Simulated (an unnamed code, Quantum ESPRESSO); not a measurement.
# Optical response of a layer of WSeS (model structure), part 4 of 4

A sheet has no bulk dielectric constant, so the results for WSeS (model structure) are given per area. The cell was made here by substitution or stacking, whether or not such a phase is known. The cell is first relaxed with the unnamed code.

Quantum ESPRESSO 7.5; DFT, PBE, plane waves with norm-conserving potentials (PseudoDojo), scalar-relativistic, independent-particle optical response without local fields and without the non-local commutator.

So far. Step 3 (Ground state): There is a gap, 2.00 eV on this mesh (points off the mesh can give less), so no carriers' term is needed.

### 6. Dielectric function

With the density converged, the vertical transitions are summed over the zone.

This step: DFT, PBE, plane waves with norm-conserving potentials (PseudoDojo), scalar-relativistic, independent-particle optical response without local fields and without the non-local commutator (Quantum ESPRESSO 7.5).

epsilon.in reads:

```
&inputpp
  prefix = 'x'
  outdir = './tmp'
  calculation = 'eps'
/
&energy_grid
  smeartype = 'gauss'
  intersmear = 0.2
  wmin = 0.0
  wmax = 15
  nw = 500
/
```

Command:

```bash
$ mpirun -n 4 epsilon.x -nk 4 -in epsilon.in
```

The log of the run:

```text
[banner, memory and clock lines left out]

     Broadcasting variables...

     IMPORTANT: XC functional enforced from input :
     Exchange-correlation= PBE
                           (   1   4   3   4   0   0   0)
     Any further DFT definition will be discarded

     G-vector sticks info

     Fermi energy [eV] is:  0.25623
     The system is a dielectric...
     metallic system: redefining wmin =     0.000000

     Performing eps calculation...

     xx,yy,zz plasmon frequences [eV] are:    11.038483718   11.038483718   11.333645675
```

Numbers from this step:

- static polarisability along x: 7.035 Å
- strongest absorbance peak: 4.042 eV
- peak absorbance: 18.45 %

Some rows of epsi_x.dat:

```text
# energy grid [eV]     epsi_x  epsi_y  epsi_z
#
    0.120240481    0.010224716    0.010224716    0.001683493
    0.841683367    0.090869386    0.090869386    0.012574740
    1.563126253    0.585346153    0.585346153    0.028415475
    2.284569138    2.209752243    2.209752243    0.078191775
    3.006012024    7.222425225    7.222425225    0.264235600
    3.727454910    4.306012734    4.306012734    1.097867893
    4.448897796    4.451675809    4.451675810    2.129807017
    5.170340681    3.898477369    3.898477369    5.576200014
    5.891783567    3.366083777    3.366083777    5.661401859
    6.613226453    2.725081310    2.725081309    2.466957169
    7.334669339    1.599937533    1.599937533    2.589119966
    8.056112224    1.452263788    1.452263787    3.938378282
    8.777555110    1.055652184    1.055652184    3.866217996
    9.498997996    1.509737048    1.509737048    2.448945556
   10.220440882    1.436867451    1.436867451    2.261084521
   10.941883768    1.560491663    1.560491663    1.206314854
   11.663326653    1.292107069    1.292107069    1.147817808
   12.384769539    1.076159748    1.076159748    1.029770444
   13.106212425    0.890941344    0.890941344    0.859764893
   13.827655311    0.690214408    0.690214408    0.886168380
   14.549098196    0.624660217    0.624660217    0.565499872
```

The absorbance of the free sheet, E ∥ x or y has structure finer than the step of the table below, so its rows give means over 0.5 eV, whole bins alone (the curve runs from 0 to 15 eV). Peaks (eV: height): 3.07: 18.0, 4.03: 18.4, 5.23: 17.6, 6.34: 16.6, 10.73: 14.5.

Values under the direct gap are tails of Lorentzian lines. Absorbance of the free sheet, E ∥ x or y against photon energy; means over each step:

```csv
photon energy (eV),"absorbance of the free sheet, E ∥ x or y (%)"
0.5,0.0249
1.0,0.129
1.5,0.985
2.0,4.29
2.5,10.9
3.0,16.2
3.5,14.5
4.0,16.7
4.5,15.6
5.0,14.3
5.5,16.2
6.0,15.0
6.5,15.6
7.0,14.2
7.5,9.95
8.0,10.4
8.5,9.43
9.0,10.1
9.5,11.6
10.0,12.6
10.5,13.3
11.0,13.6
11.5,12.3
12.0,11.5
12.5,11.4
13.0,10.3
13.5,8.65
14.0,8.81
14.5,8.18
```

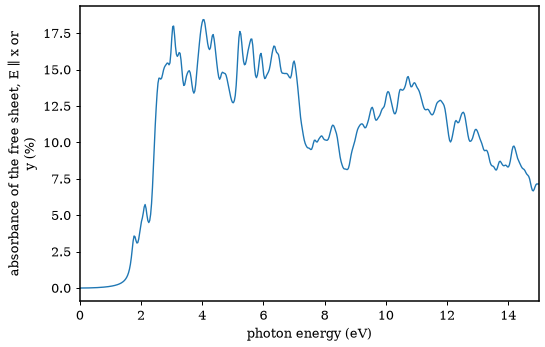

Absorbance of the free sheet, E ∥ x or y against photon energy.

The Im polarisability per area, E ∥ x or y has structure finer than the step of the table below, so its rows give means over 1 eV, whole bins alone (the curve runs from 0 to 15 eV). Peaks (eV: height): 3.0: 11.5, 4.0: 8.93, 5.2: 6.50.

Values under the direct gap are tails of Lorentzian lines. Im polarisability per area, E ∥ x or y against photon energy; means over each step:

```csv
photon energy (eV),"Im polarisability per area, E ∥ x or y (Å)"
1,0.233
2,3.51
3,9.67
4,7.62
5,5.52
6,4.92
7,3.53
8,2.26
9,1.93
10,2.25
11,2.22
12,1.76
13,1.38
14,1.07
```

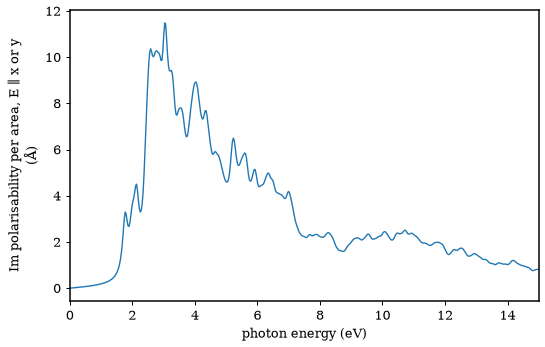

Im polarisability per area, E ∥ x or y, plotted against photon energy.

Re polarisability per area, E ∥ x or y against photon energy:

| photon energy (eV) | Re polarisability per area, E ∥ x or y (Å) |
| --- | --- |
| 0 | 7.03 |
| 1 | 7.80 |
| 2 | 10.3 |
| 3 | 5.98 |
| 4 | 2.04 |
| 5 | 0.211 |
| 6 | -1.19 |
| 7 | -1.90 |
| 8 | -1.16 |
| 9 | -0.371 |
| 10 | -0.531 |
| 11 | -1.22 |
| 12 | -1.55 |
| 13 | -1.44 |
| 14 | -1.19 |
| 15 | -1.20 |

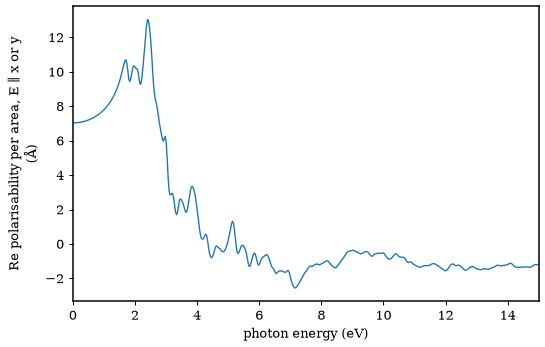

Re polarisability per area, E ∥ x or y, plotted against photon energy.

### 7. Results

```
static polarisability along x : 7.03 Å
strongest absorbance peak     : 4.04 eV
peak absorbance               : 18.5 %
```

What this shows: At this level (PBE, independent particles) the WSeS sheet has a static in-plane polarisability of 7.03 Å and absorbs 4.5 % of green light at normal incidence. In the base run the highest peak of the absorbance is 18.5 % of normally incident light, at 4.04 eV (E ∥ x, up to 15 eV). Excitons and phonon-assisted transitions are missing, and so are local fields; PBE gaps are as a rule too small, which pulls the onset down and the polarisability up. Spin-orbit coupling is left out although heavy atoms are present. epsilon.x leaves out the commutator of the non-local potential, so its intensities are off, as a rule too high. The sum runs over mesh points, so small or evenly spaced maxima can still be ripples of the mesh. In the base run the cell is 19.1 Å high, and the in-plane polarisability is (ε − 1) times that height over 4π; a run in another cell uses its own height. The mesh misses the corner K of the hexagonal zone, so gaps read from it can be too wide where band edges lie there.

[Machine, clock, banner and «Message from routine» lines are left out of the logs.]

[Logs are printed without paths, hosts, clocks, repeated set-up lines and the standing remarks that a program may print on its own settings, such as how far it seeks lower states.]

[Hosts, paths, dates, database ids (printed as entryN), source tags and the programs' standing remarks are cut or masked in the printed files.]
